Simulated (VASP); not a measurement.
# Which axis? Three views of LuRh₂Si₂

LuRh₂Si₂ (space group I4/mmm, No. 139), with a = 3.952 Å and c = 9.704 Å. This is the relaxed structure, by PBEsol with D3(BJ) dispersion in VASP.

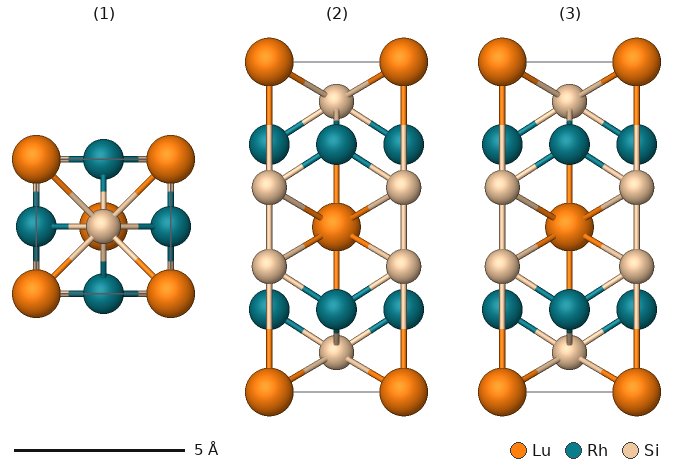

**Which panel looks down c?** Panel (1). Down c the outline of a tetragonal cell is a square, 3.95 Å on a side. The other two show rectangles of 3.95 by 9.70 Å.

Atoms that lie behind one another merge in such a view: the 27 balls drawn show at 17 places down a, 17 places down b and 9 places down c.

The relaxed cell's volume is 3.9 % smaller than the measured one.

Cost of the run (VASP, cell relaxation, PBEsol+D3(BJ), LuSi2Rh2, 5 atoms, k-mesh 6×6×6, cutoff 520 eV): 4.1 min of wall time on 2 MPI ranks of Intel Xeon Platinum 8488C (Sapphire Rapids), shared host.
